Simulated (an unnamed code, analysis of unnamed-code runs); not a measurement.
**Vibrations at B_i in BP (F-43m)**

Aim: the vibrational modes that B_i brings to BP (F-43m) at charge 0. Model: a cell of 54 host atoms with 1 B put in, relaxed beforehand.

Calculated with the unnamed code; plane-wave PAW DFT, PBE; finite-displacement force constants among the atoms nearest to a defect, the others at rest; PAW set soft_1.

### 1. Set-up

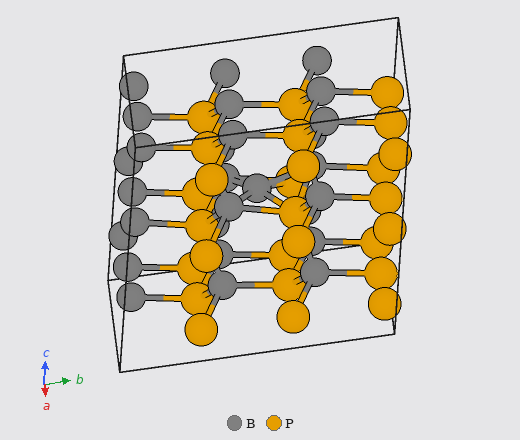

The cell as given, slightly off an axis (boron grey, phosphorus orange). Bonds to atoms that aren't drawn are left out.

The cell holds 55 atoms: 28 B and 27 P. Cell: a = 9.648 Å, b = 9.648 Å, c = 9.648 Å, α = 60.0°, β = 60.0°, γ = 60.0°. It derives from BP (space group F-43m). Nearest the centre at fractional (0.792, 0.125, 0.292): B55 at 0.22 Å, B3 at 1.79 Å, B39 at 1.80 Å, B45 at 1.80 Å, P50 at 1.94 Å, P38 at 1.94 Å, P20 at 1.94 Å, P42 at 2.92 Å.

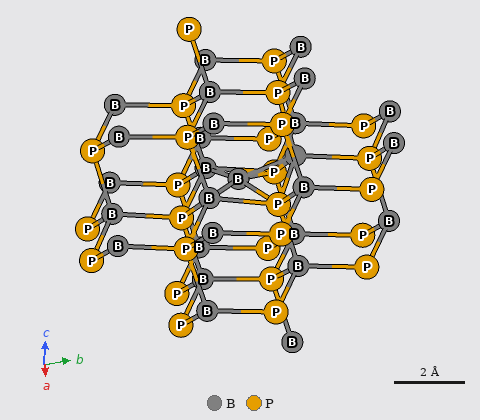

The atoms within 5 Å of the centre.

The cell's shortest repeat is 9.6 Å.

### 2. Vibrational modes, charge 0, moment 1

Displacing only the atoms next to the defect is far cheaper than the whole cell and serves for modes that stay there; each atom costs up to six self-consistent solves.

The 15 atoms nearest to the defect's starting centre are displaced in turn, the others stay at rest.

File phon.q0_M1/input.yaml:

```yaml
crystal:
  lattice:
    - [0.0, 6.82214757, 6.82214757]
    - [6.82214757, 0.0, 6.82214757]
    - [6.82214757, 6.82214757, 0.0]
  atoms:
    - { symbol: B, position: [0.00136022214, -0.00064414799, -0.00263922709] }
    - { symbol: P, position: [0.24926662858, 0.25106043723, 0.24984359807] }
    - { symbol: B, position: [-0.0141484684, 0.00417677647, 0.33920882194] }
    - { symbol: P, position: [0.24810916891, 0.24996081569, 0.5853790021] }
    - { symbol: B, position: [0.00046180773, -0.00048638704, 0.66672218685] }
    - { symbol: P, position: [0.25053872269, 0.25109213847, 0.91543880068] }
    - { symbol: B, position: [0.00136143542, 0.3353317405, -0.00263885151] }
    - { symbol: P, position: [0.24926433748, 0.583242424, 0.24984466566] }
    - { symbol: B, position: [0.0010052167, 0.3349813489, 0.33562148391] }
    - { symbol: P, position: [0.25013510832, 0.5841094165, 0.58253722555] }
    - { symbol: B, position: [-0.00107587754, 0.33289369771, 0.66869785441] }
    - { symbol: P, position: [0.2496647025, 0.58364095277, 0.91646369202] }
    - { symbol: B, position: [-0.00014296174, 0.66678369153, -1.487175e-05] }
    - { symbol: P, position: [0.25572346135, 0.91619332829, 0.24530572449] }
    - { symbol: B, position: [0.00100381718, 0.66180394008, 0.33562160413] }
    - { symbol: P, position: [0.25013552789, 0.91662775169, 0.58253692255] }
    - { symbol: B, position: [0.00046226468, 0.66671036697, 0.66672367582] }
    - { symbol: P, position: [0.25053754226, 0.91634028962, 0.91544114237] }
    - { symbol: B, position: [0.33454194465, 0.00070791028, -0.00254628495] }
    - { symbol: P, position: [0.58014926075, 0.25511369923, 0.2430303328] }
    - { symbol: B, position: [0.33328926735, 0.00061734579, 0.33222459635] }
    - { symbol: P, position: [0.58223613838, 0.24835960652, 0.58660795491] }
    - { symbol: B, position: [0.33274446243, -0.00048290313, 0.66671398662] }
    - { symbol: P, position: [0.58236735221, 0.25109151015, 0.91544101243] }
    - { symbol: B, position: [0.33281164678, 0.33383506967, -2.071383e-05] }
    - { symbol: P, position: [0.58219108392, 0.58974412341, 0.24530068051] }
    - { symbol: B, position: [0.32783200503, 0.33498018179, 0.33562080803] }
    - { symbol: P, position: [0.58265412055, 0.58410844273, 0.58253785862] }
    - { symbol: B, position: [0.33274734277, 0.33443380257, 0.66671047829] }
    - { symbol: P, position: [0.58236653635, 0.58450833002, 0.91544443894] }
    - { symbol: B, position: [0.33281057082, 0.66678406947, -1.866646e-05] }
    - { symbol: P, position: [0.58219477563, 0.91618254315, 0.24530204591] }
    - { symbol: B, position: [0.33328527877, 0.66728353761, 0.33222533366] }
    - { symbol: P, position: [0.58223137067, 0.91619956139, 0.58661583904] }
    - { symbol: B, position: [0.33324173854, 0.66721472446, 0.66573811593] }
    - { symbol: P, position: [0.5833758215, 0.91735788508, 0.9153217169] }
    - { symbol: B, position: [0.66672981544, 0.00070780278, -0.00254881889] }
    - { symbol: P, position: [0.9211524634, 0.25511233824, 0.24302756288] }
    - { symbol: B, position: [0.67021973521, 0.00419910653, 0.33919038797] }
    - { symbol: P, position: [0.91598947804, 0.24995957308, 0.58538168717] }
    - { symbol: B, position: [0.66668455351, 0.00065091088, 0.66542004919] }
    - { symbol: P, position: [0.91497554841, 0.24894509152, 0.92054350125] }
    - { symbol: B, position: [0.66538392336, 0.33533233427, -0.00263962137] }
    - { symbol: P, position: [0.91708248376, 0.58324086978, 0.24984671812] }
    - { symbol: B, position: [0.67023210117, 0.31979600362, 0.33917692719] }
    - { symbol: P, position: [0.91598843674, 0.58207891162, 0.58538259043] }
    - { symbol: B, position: [0.66554449168, 0.33443411735, 0.66671369406] }
    - { symbol: P, position: [0.91711516597, 0.5845071266, 0.91544818797] }
    - { symbol: B, position: [0.66672998943, 0.66852367064, -0.00254977338] }
    - { symbol: P, position: [0.92114966434, 0.91412064982, 0.24302497721] }
    - { symbol: B, position: [0.66664113786, 0.6672740434, 0.33222701105] }
    - { symbol: P, position: [0.91439323732, 0.91619262425, 0.58662941025] }
    - { symbol: B, position: [0.66554229633, 0.66671300529, 0.66671858312] }
    - { symbol: P, position: [0.91711490281, 0.91633948821, 0.91544688895] }
    - { symbol: B, position: [0.7820825652, 0.11600149417, 0.31930759737] }
  host:
    repeats: [3, 3, 3]
    atoms:
      - { symbol: B, position: [0.0, 0.0, 0.0] }
      - { symbol: P, position: [0.75, 0.75, 0.75] }
basis:
  ecutwfc: 420
  xc_grid: 2
hamiltonian:
  xc: pbe
  pseudopotentials: { kind: paw, paw: { folder: soft_1 } }
kpoints:
  mp_grid: { grid: [1, 1, 1] }
magnetization:
  spin_polarized: true
  initial_magnetization: 1
  spin_locking: { lock_magnetization: hard }
scf:
  occupations: { method: fermi_dirac, width: 0.01 }
  max_iter: 80
output: {}
checkpoint:
  read: "../q0_M1.relax_smeared.run"
  write: "../phon.q0_M1.run"
  compress: false
  write_wavefunctions: false
  write_every: 100000
phonons:
  supercell: [1, 1, 1]
  displaced_sites: [0, 2, 6, 19, 21, 33, 37, 38, 40, 41, 42, 44, 49, 51, 54]
```

Run with:

```bash
> dft run input.yaml --threads 4 --pin off --max-ram 7536MiB --backend cpu --events-out ev --progress --plain --runs-dir out
```

Numbers of over 12 decimals in the logs are rounded to 6 here.

The program printed:

```text
[... repeated set-up lines and file paths are left out, and long positions are rounded to six places ...]
Warning: the atoms were moved onto the symmetric positions of the space group found under crystal.symmetry.tolerance 1.0e-5 (fractional; [...]
Warning: checkpoint.read: the run can stay near the saved state's solution: 33 site(s) moved relative to the saved geometry (max |Δs| = 8.427e-6 fractional); [...]
Engine: dft, aarch64-unknown-linux-gnu
Pseudopotentials: kind: paw
Pseudopotential: B, paw, valence charge 3, recommended cutoff 420 eV (normal), soft_1/B.paw
Pseudopotential: P, paw, valence charge 5, recommended cutoff 420 eV (normal), soft_1/P.paw
Functional definition: PBE
  parameter kappa = 0.804
  parameter beta = 0.066725
  exchange = pbe_x(kappa = kappa, mu = beta*pi^2/3)
  correlation = pbe_c(beta = beta)
Crystal: 55 atoms, lattice volume = 635.029 Å³
Basis set: ecut = 420 eV, 12339 PW (Γ), exchange–correlation on 144×144×144 points (8 copies of the dense FFT grid, shifted against one another)
Bands: 165, of which v1, the nominal top of the filled ones, is band 110 counted from 1 (109 counted from 0)
Symmetry: 2 space group operations
k-points: 1
Non-local potential: B, projectors of the file, l = 0: 2, l = 1: 2, l = 2: 1
Non-local potential: P, projectors of the file, l = 0: 2, l = 1: 2, l = 2: 1
PAW form: soft (Blöchl's): semilocal exchange-correlation on the pseudo side does not see the compensation charge
PAW one-centre angular grid: B, 110 points (default); XC on 64 Gauss nodes
PAW one-centre angular grid: P, 110 points (default); XC on 64 Gauss nodes
Initial density: read from a saved state, or passed on in memory by an earlier SCF of this step, an earlier step, the calling program or the single point that the run made first, carried with its atoms to this geometry
Starting moments: Σ|m| = 1 μB on 55 of 55 sites; this step starts from the density that it was given
Initial wavefunctions: pseudopotential atomic-orbital guess
Functional: x = pbe(κ = 0.804, μ = 0.219515), c = pbe(β = 0.066725)
iter 1 solved again at ethr=4.85e-7 eV; its pass at ethr=3.10e-3 eV (dr2=1.06e-3 eV) is discarded
SCF iter   1: F=—  HF=-24770.590249 eV  |F-HF|=—  |Δ(HF+E_count)|=         —  Δρ=1.19e-6 (↑1.19e-6 ↓1.17e-6)  dr2=2.20e-8  dr2_m=1.52e-9  M=1.000 μB ∫|m|=1.150 μB  β_m=0.30  ethr=4.85e-7  ⟨swp⟩=7.5  Hψ=2802  notcnv=0
eigensolver tolerance schedule: the retry pair's looser diagonalisation over-reported the residual by 48266.61 of it (diagonalisation noise at an unbounded share of the residual, at the tolerance the schedule requests for it); [...]
preconditioner: auto → Resta (q_TF=auto, 2.285 Å⁻¹)  ε∞=5.5  [insulator: Δε(μ)=0.574 eV  Ē_g=10.248 eV  σ=0.010 eV  W_gap=1.00  n_scr=136 (ndim 8)  ℏωp=21.8 eV  f_vac=0.000  D(μ)=0.00/eV (n_scr^D=0)  ε∞_Penn≈5.5]
spin=Collinear: Resta preconditioning applied to the charge; magnetization (m = ρ↑ − ρ↓) channel mixes plain (no charge-response kernel on spin).
SCF iter   2: F=—  HF=-24770.590648 eV  |F-HF|=—  |Δ(HF+E_count)|=   3.99e-4  Δρ=5.14e-7 (↑5.02e-7 ↓5.14e-7)  dr2=3.93e-9  dr2_m=7.09e-10  M=1.000 μB ∫|m|=1.150 μB  β_m=0.28  ethr=1.00e-11  ⟨swp⟩=4.0  Hψ=926  notcnv=0
SCF iter   3: F=—  HF=-24770.590648 eV  |F-HF|=—  |Δ(HF+E_count)|=  4.73e-10  Δρ=4.08e-7 (↑3.95e-7 ↓4.08e-7)  dr2=2.34e-9  dr2_m=4.45e-10  M=1.000 μB ∫|m|=1.150 μB  β_m=0.64  ethr=1.79e-12  ⟨swp⟩=1.0  Hψ=330  notcnv=0
SCF iter   4: F=—  HF=-24770.590648 eV  |F-HF|=—  |Δ(HF+E_count)|=   1.25e-9  Δρ=7.19e-8 (↑7.19e-8 ↓6.88e-8)  dr2=1.31e-10  dr2_m=3.95e-12  M=1.000 μB ∫|m|=1.150 μB  β_m=0.72  ethr=1.07e-12  ⟨swp⟩=2.0  Hψ=549  notcnv=0
SCF iter   5: F=—  HF=-24770.590648 eV  |F-HF|=—  |Δ(HF+E_count)|=  3.27e-11  Δρ=5.86e-8 (↑5.86e-8 ↓5.69e-8)  dr2=7.01e-11  dr2_m=9.17e-13  M=1.000 μB ∫|m|=1.150 μB  β_m=0.86  ethr=1.00e-12  ⟨swp⟩=7.0  Hψ=1219  notcnv=0
[...]
SCF 14 converged in 8 iterations: F = -24770.590617 eV  dr2 = 6.01e-13
[...]
SCF 49 converged in 3 iterations: F = -24770.590594 eV  dr2 = 6.05e-12
[...]
SCF 50 converged in 8 iterations: F = -24770.590591 eV  dr2 = 7.02e-13
[...]
SCF 51 converged in 3 iterations: F = -24770.590595 eV  dr2 = 4.00e-12
[...]
SCF 52 converged in 8 iterations: F = -24770.590567 eV  dr2 = 4.99e-13
[...]
SCF 53 converged in 4 iterations: F = -24770.590577 eV  dr2 = 1.51e-12
SCF converged after 6 iterations
Magnetization: 1.0000 μB (110.0000 up, 109.0000 down)
Absolute magnetization: 1.1551 μB (∫|ρ↑−ρ↓|, with the PAW one-centre terms)
Spin contamination: 0.0031 ħ² per cell (⟨S²⟩ above its minimum at these occupations)
Per-site moments (μB) at R_I (Å): [(0.0031345, 0.798369), (0.000991932, 0.806858), (0.010598, 0.728051), [... 52 left out ...]
Free energy (F): -24770.590648 eV
Harris-Foulkes:  -24770.590648 eV  (|F-HF|=1.46e-11)
Internal energy: -24770.590648 eV  (E = F + TS)
E sigma→0 (E₀):  -24770.590648 eV
Fermi energy:    9.775935 (↑ 10.039356, ↓ 9.664719) eV
--- Per-component energies (eV) ---
  E_band       = 644.324044
  E_kinetic    = 3366.031695
  E_local      = -1758.306976  (includes V_loc(G=0)·N_el)
  E_nonlocal   = 1072.038650
  E_hartree    = 509.862242
  E_xc         = -2923.915435
  E_vxc        = -2776.627922  (∫ρ·V_xc dr)
  E_paw        = -17258.337705  (= ΣΔE_a)
  E_vpaw       = -278.536128  (= ΣTr[D̂ρ^β])
  E_aug_tail   = 0.000171  (compensation charges beyond the density's cutoff)
  E_ewald      = -7777.963290
  E_smearing   = -0.000000  (= −TS)
  E_closure    = 0.000000  (closes the sum)
  Σ components = -24770.590648   (vs F -24770.590648, Δ=0.00e0)
--- Forces (eV/Å), atoms counted from 1 ---
  atom   1  B      0.00013729     0.00061682    -0.00007152
  atom   2  P      0.00057200     0.00091829    -0.00072028
  atom   3  B     -0.00168225    -0.00205674     0.00168225
  [... 16 atoms left out ...]
  atom  20  P     -0.00043230     0.00222686     0.00043230
  [... 17 atoms left out ...]
  atom  38  P     -0.00027215    -0.00074757    -0.00197007
  atom  39  B     -0.00141188    -0.00129458    -0.00060809
  [... 1 atom left out ...]
  atom  41  B      0.00026687    -0.00011138    -0.00026687
  atom  42  P      0.00114212     0.00089499    -0.00114212
  [... 2 atoms left out ...]
  atom  45  B      0.00060809    -0.00129458     0.00141188
  [... 4 atoms left out ...]
  atom  50  P      0.00197007    -0.00074757     0.00027215
  [... 1 atom left out ...]
  atom  52  P     -0.00046118    -0.00105504     0.00046118
  [... 2 atoms left out ...]
  atom  55  B      0.00090829    -0.00103848    -0.00090829
  max |Σ_I F_I| component: 3.69e-7 eV/Å
--- Band table (eV) ---
  k-point 0 ↑: bands = ["-6.4165", "-5.2444", "-4.4260", "-4.4260", [... 157 left out ...] "16.7255", "16.7259", "17.1039", "17.3270"]
  k-point 0 ↓: bands = ["-6.3454", "-5.1632", "-4.3831", "-4.3831", [... 157 left out ...] "16.7687", "16.7690", "17.2337", "17.3357"]
--- Phonons: 52 displaced members + reference (amplitude 0.0025 Å, Σ member SCF iterations 301) ---
  symmetry images taken by strict's conditions (phonons.symmetry_images: auto; settled by no image being taken that strict refuses)
  force constants formed among 15 of 55 sites (B 0, B 2, B 6, P 19, P 21, P 33, P 37, B 38, B 40, P 41, B 42, B 44, P 49, P 51, B 54); the other 40 at rest. The modes move the named sites alone.
  the frequencies, the zero-point energy and the sums are of the block with the acoustic sum rule laid on its rows. Row sums over every site: 1.1e-4 eV/Å² at the most
  transpose residual: 1.2e-4 eV/Å²
  largest component of a force at the reference: 2.2e-3 eV/Å on a named site, 2.4e-3 eV/Å on a site at rest
  frequencies among the named sites at Γ of the cell (cm⁻¹): 250.57 259.35 259.41 290.09 290.10 291.64 311.79 311.80 325.46 338.93 338.94 350.44 350.46 351.17 365.76 365.78 405.54 410.73 410.75 414.65 447.16 462.36 470.73 470.73 610.05 610.21 619.55 663.68 [...]
  unstable modes among the named sites: 0
  frequencies as built, with no sum rule (cm⁻¹): 250.58 259.35 259.41 290.10 290.11 291.64 311.79 311.80 325.46 338.93 338.94 350.44 350.46 351.17 365.76 365.78 405.54 410.73 410.75 414.65 447.16 462.36 470.73 470.73 610.05 610.21 619.55 663.68 688.57 693.47 [...]
  zero-point energy: 1.471750 eV/cell   skipped modes (ω ≤ 0): 0
  not written: the harmonic force-constant file, the file of eigenvectors (these modes' are written with the force constants), the density of states and the dispersion, which are of every site
```

Run time: 4.5 min. Hardware: 4 threads of Arm Neoverse V1, shared host; peak memory 1 GiB; 17 min of CPU time.

In the SCF lines HF is the Harris–Foulkes energy and dr2 the Hartree energy of the density residual, in eV; the loop may stop once dr2 is under the threshold and the program's other checks hold. Hψ counts applications of the Hamiltonian.

Frequencies (cm⁻¹): 251, 259, 259, 290, 290, 292, 312, 312, 325, 339, 339, 350, 350, 351, 366, 366, 406, 411, 411, 415, 447, 462, 471, 471, 610, 610, 620, 664, 689, 693, 706, 706, 720, 723, 723, 734, 734, 738, 770, 770, 785, 785, 785, 816, 816.

The highest modes, neighbours within 0.3 cm⁻¹ together, with the atoms that hold the largest share of the mass-weighted motion:

| mode (cm⁻¹) | modes | mostly on | share |
| --- | --- | --- | --- |
| 816 | 2 | 4 B atoms | 0.76 |
| 785 | 3 | 4 B atoms | 0.77 |
| 770 | 2 | 4 B atoms | 0.77 |
| 738 | 1 | 7 B atoms | 0.84 |
| 734 | 2 | 6 B atoms | 0.87 |
| 723 | 2 | 7 B atoms | 0.93 |

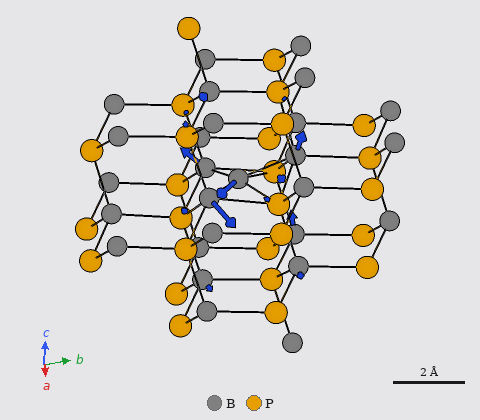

Displacements in the mode at 816 cm⁻¹; arrows are exaggerated.

The same force constants with one atom's mass changed (harmonic; one of equivalent atoms and modes; a selection: the three modes with most weight on each atom were tried, and rows pass where the shift fits the atom's share).

| atom | mass (u) | new mass (u) | mode (cm⁻¹) | with the new mass (cm⁻¹) | old over new |
| --- | --- | --- | --- | --- | --- |
| B55 | 10.810 | 10.013 | 816 | 825 | 0.990 |
| B3 | 10.810 | 10.013 | 816 | 829 | 0.985 |
| B3 | 10.810 | 10.013 | 706 | 714 | 0.989 |
| B3 | 10.810 | 10.013 | 620 | 628 | 0.987 |
| B55 | 10.810 | 10.013 | 351 | 359 | 0.978 |

### 3. Outcome

```yaml
atoms_displaced: 15
highest_modes: 816 (2 modes), 785 (3 modes), 770 (2 modes), 738 cm⁻¹
highest_mode_lies_on: 4 B atoms, share 0.76
```

In words: The highest mode among the displaced atoms lies at 816 cm⁻¹, with a share of 0.76 on 4 B atoms. No mode lies more than 3 % above the host's highest zone-centre mode (804 cm⁻¹, from a linear-response run of the host's unit cell, which may be at another functional or a lower cutoff, so it is good to some per cent); those near or below it would mix with host modes that the held atoms shut out, so they aren't local modes for certain. In the relaxed cell the nearest neighbours of B55 are B3 at 1.76 Å, B39 at 1.77 Å and B45 at 1.77 Å. Limits: harmonic modes at zero temperature, the far atoms held, one cell of 55 atoms sampled at the zone centre, and PBE's own bond lengths, which move frequencies by a few per cent.

[Logs are printed without paths, hosts, clocks, repeated set-up lines and the standing remarks that a program may print on its own settings, such as how far it seeks lower states.]

[Hosts, paths, dates, database ids (printed as entryN), source tags and the programs' standing remarks are cut or masked in the printed files.]

[For some hosts the program warned that the k-mesh of the response run may be too coarse for force constants and the static dielectric constant; such warnings are not shown here.]
